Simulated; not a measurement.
# How the valence spectrum of Sc₂CCl₂ monolayer changes with photon energy

Sc₂CCl₂ monolayer; a = 3.335 Å in the plane. Computed with LDA (a plane-wave cutoff of 420 eV and 12 × 12 × 1 k-points). Each shell's density of states is weighted with its atomic cross section and broadened (Gaussian of 0.6 eV, Lorentzian of 0.05 eV). Atoms further below the surface count less.

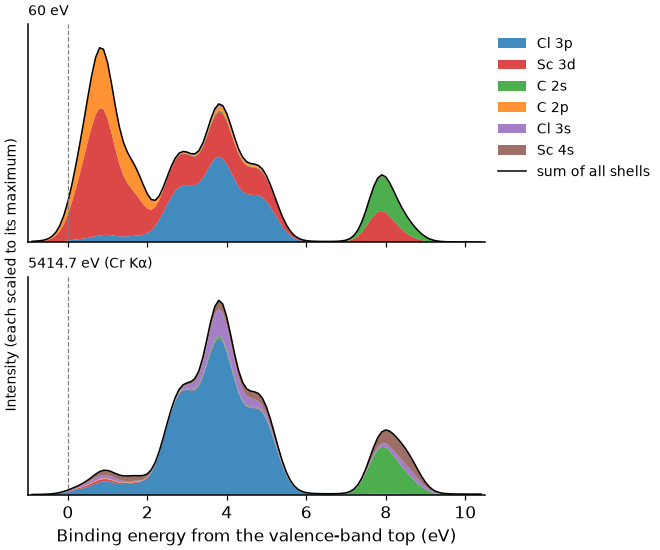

At 60 eV the plotted intensity is a mix of Sc 3d (47 %), Cl 3p (31 %) and C 2p (14 %). At 5414.7 eV the plotted intensity is mostly Cl 3p (70 %) with C 2s (11 %). The share of Cl 3p grows the most on going to the higher photon energy. Between 60 and 5414.7 eV the cross section per electron falls by a factor of 3.9 × 10⁶ for Sc 3d and of 32000 for Cl 3p. Other strong lines lie outside the plot: Cl 3s at 15.1 eV (with 5414.7 eV photons) and Sc 3p at 26.5 eV.

The levels are Kohn–Sham ones, so measured peaks can lie elsewhere, and satellites and background are missing.

Cost of the run (SCF, states at listed k-points, fields at the nuclei and DOS, LDA, Sc2CCl2, 5 atoms, k-mesh 12×12×1, cutoff 420 eV): 2.5 s of wall time on 8 threads of Arm Neoverse V2, shared host.
